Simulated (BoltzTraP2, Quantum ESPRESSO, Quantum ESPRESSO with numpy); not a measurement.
# Band extrema and thermoelectric coefficients of GaP, part 4 of 5

How do electrons and holes move in GaP? Find the band edges, their curvature and the transport coefficients against doping.

Quantum ESPRESSO 7.5; DFT LDA, scalar-relativistic, plane waves, PseudoDojo norm-conserving pseudopotentials.

So far. Step 2 (A first look on a coarse mesh): The cell starts stretched (-2.9 GPa), and the mesh shows a gap of 1.50 eV. Step 3 (Ground state): At this level the gap is 1.50 eV on the k-mesh of the self-consistent run, which can miss the band edges.

**7. Effective masses**

Central differences along 13 directions give the curvature at each extremum. Two step lengths are used, which the caption names.

bands.in

```
&control
  verbosity = 'high'
   calculation = 'bands'
   prefix = 'x'
   outdir = './tmp'
   pseudo_dir = './pseudo'
/
&system
  nbnd = 17
   ibrav = 0
   nat = 2
   ntyp = 2
   ecutwfc = 80.0
   occupations = 'fixed'
/
&electrons
  diago_full_acc = .true.
  diago_thr_init = 1.0d-9
   conv_thr = 1.0d-12
   mixing_beta = 0.7
   electron_maxstep = 100
/
ATOMIC_SPECIES
 Ga     69.7230  Ga.upf
 P      30.9738  P.upf
CELL_PARAMETERS angstrom
     0.000000000    2.725250000    2.725250000
     2.725250000    0.000000000    2.725250000
     2.725250000    2.725250000    0.000000000
ATOMIC_POSITIONS crystal
 Ga     0.000000000   0.000000000   0.000000000
 P      0.750000000   0.750000000   0.750000000
K_POINTS crystal
 212
   0.000000000  0.426346514  0.426346514 1
   0.000000000  0.443695994  0.443695994 1
   0.017349480  0.426346514  0.443695994 1
   0.017349480  0.443695994  0.426346514 1
   0.012267935  0.438614449  0.450882384 1
  -0.012267935  0.438614449  0.426346514 1
   0.012267935  0.450882384  0.438614449 1
  -0.012267935  0.426346514  0.438614449 1
      [... 204 more points cut here ...]
```

Command:

```bash
OMP_NUM_THREADS=1 mpirun -n 8 pw.x -nk 8 -in bands.in > bands.out
```

The log of the run:

```text
[banner, memory and clock lines left out]
Program PWSCF v.7.5

     Atomic positions and unit cell read from directory:
     ./tmp/x.save/

     Message from routine setup:
     using ibrav=0 with symmetry is DISCOURAGED, use correct ibrav instead

     G-vector sticks info

     bravais-lattice index     =            0
     lattice parameter (alat)  =       7.2832  a.u.
     unit-cell volume          =     273.1780 (a.u.)^3
     number of atoms/cell      =            2
     number of atomic types    =            2
     number of electrons       =        18.00
     number of Kohn-Sham states=           17
     kinetic-energy cutoff     =      80.0000  Ry
     charge density cutoff     =     320.0000  Ry
     Exchange-correlation= SLA  PW   NOGX NOGC
                           (   1   4   0   0   0   0   0)

     celldm(1)=   7.283166  celldm(2)=   0.000000  celldm(3)=   0.000000
     celldm(4)=   0.000000  celldm(5)=   0.000000  celldm(6)=   0.000000

     crystal axes: (cart. coord. in units of alat)
               a(1) = (   0.000000   0.707107   0.707107 )
               a(2) = (   0.707107   0.000000   0.707107 )
               a(3) = (   0.707107   0.707107   0.000000 )

     reciprocal axes: (cart. coord. in units 2 pi/alat)
               b(1) = ( -0.707107  0.707107  0.707107 )
               b(2) = (  0.707107 -0.707107  0.707107 )
               b(3) = (  0.707107  0.707107 -0.707107 )

     PseudoPot. # 1 for Ga read from file:
     ./pseudo/Ga.upf
     Pseudo is Norm-conserving + core correction, Zval = 13.0
     Using radial grid of 1858 points,  6 beta functions with:
                l(1) =   0
                l(2) =   0
                l(3) =   1
                l(4) =   1
                l(5) =   2
                l(6) =   2

     PseudoPot. # 2 for P  read from file:
     ./pseudo/P.upf
     Pseudo is Norm-conserving + core correction, Zval =  5.0
     Using radial grid of 1298 points,  6 beta functions with:
                l(1) =   0
                l(2) =   0
                l(3) =   1
                l(4) =   1
                l(5) =   2
                l(6) =   2

     atomic species   valence    mass     pseudopotential
     Ga               13.00    69.72300     Ga( 1.00)
     P                 5.00    30.97380     P ( 1.00)

     24 Sym. Ops. (no inversion) found

   Cartesian axes

     site n.     atom                  positions (alat units)
         1        Ga     tau(   1) = (   0.0000000   0.0000000   0.0000000  )
         2        P      tau(   2) = (   1.0606602   1.0606602   1.0606602  )

   Crystallographic axes

     site n.     atom                  positions (cryst. coord.)
         1        Ga     tau(   1) = (  0.0000000  0.0000000  0.0000000  )
         2        P      tau(   2) = (  0.7500000  0.7500000  0.7500000  )

     number of k points=   212
                       cart. coord. in units 2pi/alat
        k(    1) = (   0.6029450  -0.0000000   0.0000000), wk =   0.0094340
        k(    2) = (   0.6274809   0.0000000  -0.0000000), wk =   0.0094340
        k(    3) = (   0.6029450   0.0245359   0.0000000), wk =   0.0094340
        k(    4) = (   0.6029450   0.0000000   0.0245359), wk =   0.0094340
        k(    5) = (   0.6202945   0.0173495   0.0000000), wk =   0.0094340
        k(    6) = (   0.6202945  -0.0173495   0.0000000), wk =   0.0094340
        [...]

                       cryst. coord.
        k(    1) = (  -0.0000000   0.4263465   0.4263465), wk =   0.0094340
        k(    2) = (   0.0000000   0.4436960   0.4436960), wk =   0.0094340
        k(    3) = (   0.0173495   0.4263465   0.4436960), wk =   0.0094340
        k(    4) = (   0.0173495   0.4436960   0.4263465), wk =   0.0094340
        k(    5) = (   0.0122679   0.4386144   0.4508824), wk =   0.0094340
        k(    6) = (  -0.0122679   0.4386144   0.4263465), wk =   0.0094340
        [...]

     Dense  grid:    26469 G-vectors     FFT dimensions: (  45,  45,  45)

     Dynamical RAM for                 wfc:       0.86 MB

     Dynamical RAM for     wfc (w. buffer):       0.86 MB

     Dynamical RAM for           str. fact:       0.81 MB

     Dynamical RAM for           local pot:       0.00 MB

     Dynamical RAM for          nlocal pot:       1.81 MB

     Dynamical RAM for                qrad:       2.87 MB

     Dynamical RAM for          rho,v,vnew:       3.30 MB

     Dynamical RAM for           G-vectors:       1.72 MB

     Dynamical RAM for          h,s,v(r/c):       0.05 MB

     Dynamical RAM for          <psi|beta>:       0.01 MB

     Dynamical RAM for                 psi:       1.71 MB

     Dynamical RAM for                hpsi:       1.71 MB

     Dynamical RAM for      wfcinit/wfcrot:       1.72 MB

     The potential is recalculated from file :
     ./tmp/x.save/charge-density

     Starting wfcs are   13 randomized atomic wfcs +    4 random wfcs

     Band Structure Calculation
     Davidson diagonalization with overlap

     Computing kpt #:     1  of    27 on this pool

     Computing kpt #:     2  of    27 on this pool

     Computing kpt #:     3  of    27 on this pool

     Computing kpt #:     4  of    27 on this pool

     Computing kpt #:     5  of    27 on this pool

     Computing kpt #:     6  of    27 on this pool

     Computing kpt #:     7  of    27 on this pool

     Computing kpt #:     8  of    27 on this pool

     Computing kpt #:     9  of    27 on this pool

     Computing kpt #:    10  of    27 on this pool

     Computing kpt #:    11  of    27 on this pool

     Computing kpt #:    12  of    27 on this pool

     Computing kpt #:    13  of    27 on this pool

     Computing kpt #:    14  of    27 on this pool

     Computing kpt #:    15  of    27 on this pool

     Computing kpt #:    16  of    27 on this pool

[...]
Computing kpt #:    20  of    27 on this pool

     Computing kpt #:    21  of    27 on this pool

     Computing kpt #:    22  of    27 on this pool

     Computing kpt #:    23  of    27 on this pool

     Computing kpt #:    24  of    27 on this pool

     Computing kpt #:    25  of    27 on this pool

     Computing kpt #:    26  of    27 on this pool

     Computing kpt #:    27  of    27 on this pool

     ethr =  1.00E-09,  avg # of iterations = 42.2

     End of band structure calculation

          k = 0.6029-0.0000 0.0000 (  3302 PWs)   bands (ev):

    -7.4349  -7.2662  -7.2662  -7.2622  -7.2085  -2.5142   0.9682   4.7463
     4.7463   8.8073   9.3490  17.0473  17.0473  17.7610  19.4456  21.0149
    21.0149

          k = 0.6275 0.0000-0.0000 (  3294 PWs)   bands (ev):

    -7.4368  -7.2647  -7.2647  -7.2631  -7.2080  -2.3804   0.7915   4.7083
     4.7083   8.8130   9.2425  17.3107  17.3107  17.9729  19.5478  20.7146
    20.7146

          k = 0.6029 0.0245 0.0000 (  3306 PWs)   bands (ev):

    -7.4347  -7.2665  -7.2664  -7.2619  -7.2086  -2.5121   0.9681   4.7306
     4.7388   8.8344   9.3719  16.9132  17.0446  17.8427  19.4587  20.9335
    21.0220

          k = 0.6029 0.0000 0.0245 (  3306 PWs)   bands (ev):

    -7.4347  -7.2665  -7.2664  -7.2619  -7.2086  -2.5121   0.9681   4.7306
     4.7388   8.8344   9.3719  16.9132  17.0446  17.8427  19.4587  20.9335
    21.0220

     [... levels at further points cut ...]
          k = 0.0106-0.0106-0.0106 (  3287 PWs)   bands (ev):

    -7.3273  -7.3270  -7.3270  -7.2288  -7.2288  -5.1563   7.3150   7.3559
     7.3559   8.9961  11.1594  11.1619  11.1619  15.8682  17.0848  17.0848
    19.6287

     XML data file, pseudopotentials, collected wavefunctions
```

Wall time 19 s (8 MPI ranks of Arm Neoverse V2, shared host); peak memory 0.08 GiB.

This step gave:

* gap: 1.448 eV
* least direct gap at the extrema: 1.603 eV

Principal masses from central differences at 0.008 and 0.03 1/Å; none where several bands meet, where no mass tensor could be fitted or where the gap at the point is too small for a parabola; 0.04 and 0.08 1/Å away from Γ, where the plane-wave count jumps with k. Band extrema:

```tsv
band	point	k1	k2	k3	valleys in the zone	degeneracy	E - E_VBM (eV)	direct gap there (eV)	m1 (m_e)	m2 (m_e)	m3 (m_e)	DOS mass of one valley (m_e)	conductivity mass (m_e)	non-parabolicity (1/eV)
conduction	Γ-X 0.85	0	0.4263	0.4263	6	1	1.448	4.061	0.229	0.229	1.03	0.377	0.309	-
conduction	L	0	0	0.5	4	1	1.502	2.63	0.131	0.131	1.7	0.308	0.19	-
conduction	Γ	0	0	0	1	1	1.603	1.603	0.1	0.1	0.1	0.1	0.1	0.85
valence	Γ	0	0	0	1	3	0	1.603	-	-	-	-	-	-
```

Cartesian directions of the cell. Directional masses, by row:

```tsv
band	point	branch from the edge	offset from the edge (eV)	m along 100 (m_e)	m along 010 (m_e)	m along 001 (m_e)	m along 110 (m_e)	m along 101 (m_e)	m along 011 (m_e)	m along 111 (m_e)
conduction	Γ-X 0.85	1	0	1.06	0.225	0.225	0.37	0.37	0.232	0.311
conduction	L	1	0	0.189	0.189	0.189	0.34	0.132	0.132	0.146
conduction	Γ	1	0	0.1	0.1	0.1	0.1	0.1	0.1	0.1
valence	Γ	1	0	0.373	0.373	0.373	2.71	2.71	2.71	0.879
valence	Γ	2	0	0.373	0.373	0.373	0.373	0.373	0.373	0.879
valence	Γ	3	0	0.0974	0.0974	0.0974	0.0795	0.0795	0.0795	0.0749
```

The band alignment (eV, zero at the valence-band maximum):

```tsv
	energy (eV)
conduction Γ-X 0.85	1.45
conduction L	1.50
conduction Γ	1.60
valence Γ	0.00
valence Γ	0.00
valence Γ	0.00
```

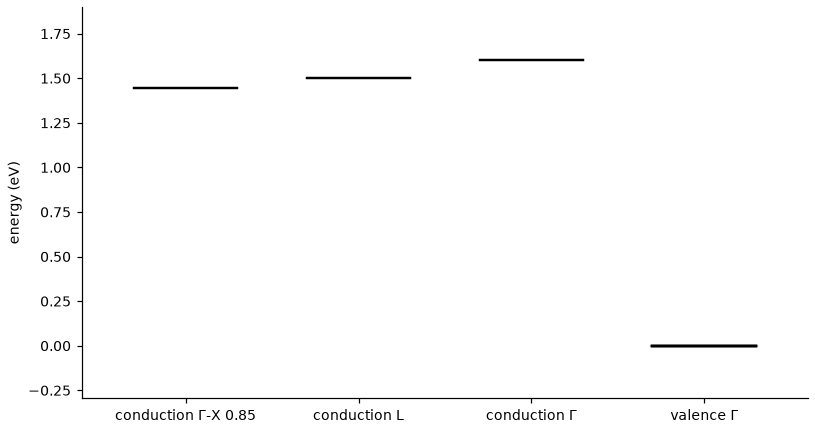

Band alignment.

The refined gap is 1.448 eV, 52 meV under the value on the ground-state mesh, which misses an extremum. The valence top is threefold here, which spin–orbit coupling would split.

**8. Transport from the interpolated bands**

The bands are interpolated by star functions and summed on a fine mesh. With rigid bands and one relaxation time τ, the Seebeck coefficient is free of τ and the conductivities scale with it.

This step: DFT LDA, scalar-relativistic, plane waves, PseudoDojo norm-conserving pseudopotentials (Quantum ESPRESSO with numpy post-processing).

This step gave:

```yaml
hole_density_of_states_mass_at_300_k: 1.26 m_e, all valleys
electron_density_of_states_mass_at_300_k: 1.3 m_e, all valleys; rough where light
gap_used: 1.448 eV
```

Rigid bands, constant relaxation time; rows that the mesh does not resolve are left out; x, y and z agree. Transport, by row, the first 40 of 48 rows:

```tsv
T (K)	doping (cm^-3, + holes)	mu - E_VBM (eV)	S x (uV/K)	sigma/tau x (1/(Ω m s))	kappa_e/tau x (W/(m K s))	S² sigma/tau x (W/(m K² s))	R_H, B along z (cm³/C)	Lorenz number (1e-8 V²/K²)	conductivity mass (m_e)	minority/majority carriers	mean S with tau ~ 1/DOS (uV/K)
300	-1.00e21	1.66	-57.9	8.00e19	5.68e14	2.68e11	-0.00501	2.37	0.352	4.60e-30	-32.8
300	-3.00e20	1.549	-106.6	2.49e19	1.65e14	2.83e11	-0.0178	2.21	0.34	1.10e-27	-67
300	-1.00e20	1.491	-173.2	8.46e18	5.37e13	2.54e11	-0.0538	2.12	0.333	3.10e-26	-117.9
300	-3.00e19	1.448	-262.1	2.57e18	1.59e13	1.77e11	-0.179	2.07	0.329	5.60e-25	-199.8
300	-1.00e19	1.416	-351.8	8.61e17	5.27e12	1.07e11	-0.538	2.04	0.327	5.90e-24	-287.9
300	-3.00e18	1.383	-453.7	2.59e17	1.58e12	5.33e10	-1.79	2.03	0.327	6.90e-23	-389.3
300	-1.00e18	1.354	-547.8	8.63e16	5.25e11	2.59e10	-5.38	2.03	0.327	6.30e-22	-483.3
300	-1.00e17	1.295	-746	8.63e15	5.25e10	4.80e9	-53.8	2.03	0.326	6.30e-20	-681.4
300	1.00e17	0.1518	748.3	6.91e15	3.84e10	3.87e9	65.6	1.85	0.408	6.30e-20	682.3
300	1.00e18	0.092	550.1	6.92e16	3.84e11	2.09e10	6.55	1.85	0.407	6.30e-22	484.4
300	3.00e18	0.0632	455.8	2.08e17	1.15e12	4.32e10	2.18	1.85	0.407	6.90e-23	391.1
300	1.00e19	0.0305	353.3	6.97e17	3.84e12	8.70e10	0.646	1.84	0.404	5.80e-24	291.7
300	3.00e19	-0.002	261.8	2.12e18	1.15e13	1.45e11	0.21	1.82	0.399	5.50e-25	208.7
300	1.00e20	-0.0464	165	7.23e18	3.96e13	1.97e11	0.0593	1.82	0.39	3.00e-26	132.2
300	3.00e20	-0.1107	86	2.14e19	1.34e14	1.58e11	0.0184	2.08	0.395	8.20e-28	63.3
300	1.00e21	-0.25	41.3	6.37e19	4.55e14	1.09e11	0.00507	2.38	0.442	1.10e-30	22.6
600	-1.00e21	1.647	-109	7.99e19	1.07e15	9.50e11	-0.00494	2.23	0.353	1.70e-15	-67.6
600	-3.00e20	1.523	-182.4	2.45e19	3.10e14	8.14e11	-0.0172	2.11	0.345	6.10e-14	-127.6
600	-1.00e20	1.446	-264.8	8.25e18	1.02e14	5.78e11	-0.0524	2.06	0.342	8.10e-13	-202.3
600	-3.00e19	1.376	-363.5	2.49e18	3.04e13	3.29e11	-0.175	2.04	0.34	1.00e-11	-297.5
600	-1.00e19	1.317	-456.6	8.31e17	1.01e13	1.73e11	-0.527	2.03	0.339	9.90e-11	-389.6
600	-3.00e18	1.254	-559.8	2.49e17	3.04e12	7.81e10	-1.76	2.03	0.339	1.10e-9	-492.4
600	-1.00e18	1.197	-654.3	8.31e16	1.01e12	3.56e10	-5.27	2.03	0.339	1.00e-8	-586.8
600	-1.00e17	1.077	-852.6	8.31e15	1.01e11	6.04e9	-52.7	2.03	0.339	1.00e-6	-785.1
600	1.00e17	0.3636	827.8	6.98e15	7.16e10	4.78e9	57.9	1.71	0.404	1.00e-6	781.9
600	1.00e18	0.2444	629.5	6.98e16	7.16e11	2.77e10	5.79	1.71	0.404	1.00e-8	583.6
600	3.00e18	0.1873	534.9	2.10e17	2.15e12	5.99e10	1.93	1.71	0.404	1.10e-9	489.1
600	1.00e19	0.1241	431.4	6.98e17	7.19e12	1.30e11	0.577	1.72	0.404	9.80e-11	386.3
600	3.00e19	0.0644	337.4	2.10e18	2.17e13	2.39e11	0.191	1.73	0.404	1.00e-11	294
600	1.00e20	-0.0076	236.3	6.97e18	7.45e13	3.89e11	0.0562	1.78	0.404	7.70e-13	196.8
600	3.00e20	-0.0917	150.3	2.05e19	2.38e14	4.63e11	0.0181	1.94	0.413	5.00e-14	114.5
600	1.00e21	-0.2411	80.1	6.31e19	8.39e14	4.05e11	0.00503	2.22	0.447	8.40e-16	48.9
900	-1.00e21	1.625	-150.3	7.94e19	1.51e15	1.79e12	-0.00485	2.12	0.355	1.70e-10	-100.1
900	-3.00e20	1.481	-235.5	2.42e19	4.48e14	1.34e12	-0.0167	2.06	0.35	3.70e-9	-175.1
900	-1.00e20	1.38	-323.4	8.10e18	1.48e14	8.48e11	-0.0508	2.03	0.348	4.10e-8	-258.5
900	-3.00e19	1.281	-424.6	2.44e18	4.44e13	4.39e11	-0.17	2.02	0.347	4.90e-7	-357.7
900	-1.00e19	1.194	-518.5	8.13e17	1.48e13	2.19e11	-0.51	2.02	0.346	4.50e-6	-451
900	-3.00e18	1.1	-621.9	2.44e17	4.47e12	9.44e10	-1.7	2.04	0.346	5.00e-5	-554.2
900	-1.00e18	1.015	-715.7	8.14e16	1.60e12	4.17e10	-5.1	2.18	0.346	4.50e-4	-647.8
900	-1.00e17	0.8394	-842.6	8.78e15	1.24e12	6.24e9	-44.3	15.7	-	0.042	-757.5
```

Mean of the diagonal. Table of Seebeck coefficient by p-type doping:

```tsv
p-type doping (cm^-3)	300 K (μV/K)	600 K (μV/K)	900 K (μV/K)
1.0e17	748	828	775
1.0e18	550	630	678
3.0e18	456	535	584
1.0e19	353	431	481
3.0e19	262	337	386
1.0e20	165	236	285
3.0e20	86	150	196
1.0e21	41.3	80.1	114
```

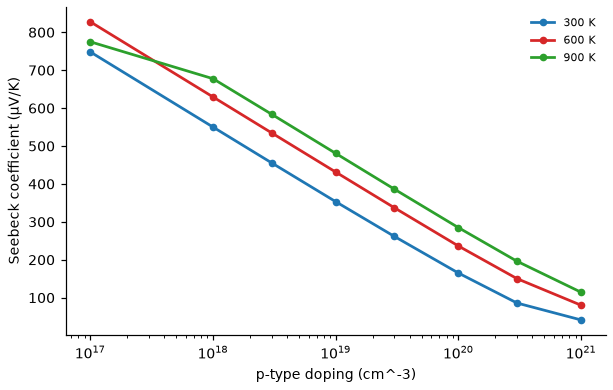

Seebeck coefficient against p-type doping.

The density of states has structure finer than the step of the table below, so its rows give means over 0.2 eV, whole bins alone (the curve runs from -1.5 to 2.94 eV). Peaks (eV: height): -1.40: 1.34, 2.64: 1.90.

Table of density of states by energy, zero at the valence-band maximum; means over each step:

```tsv
energy (eV)	density of states (states/eV/cell)
-1.4	1.29
-1.2	1.25
-1.0	0.876
-0.8	0.629
-0.6	0.475
-0.4	0.343
-0.2	0.217
0.0	0.0497
0.2	0
0.4	0
0.6	0
0.8	0
1.0	0
1.2	0
1.4	0.0163
1.6	0.250
1.8	0.491
2.0	0.700
2.2	0.941
2.4	1.24
2.6	1.69
2.8	1.75
```

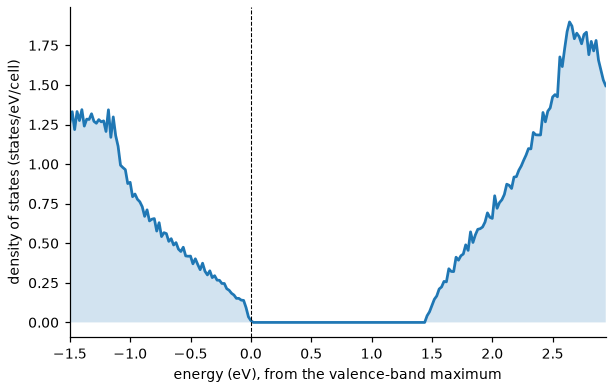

Density of states against energy.

Settings: bands on 20×20×20 points, 1607 star functions (5 a point), sums on 120×120×120; no shift of the gap.

The thermal density-of-states mass of electrons, 1.3 mₑ, agrees with 1.2 mₑ from the curvature and the valley count.

(Part 4 of 5 ends here.)

[Launcher and loader lines and one remark on files are left out of these logs.]

[Logs are printed without paths, hosts, clocks, repeated set-up lines and the standing remarks that a program may print on its own settings, such as how far it seeks lower states.]

[Hosts, paths, dates, database ids (printed as entryN), source tags and the programs' standing remarks are cut or masked in the printed files.]
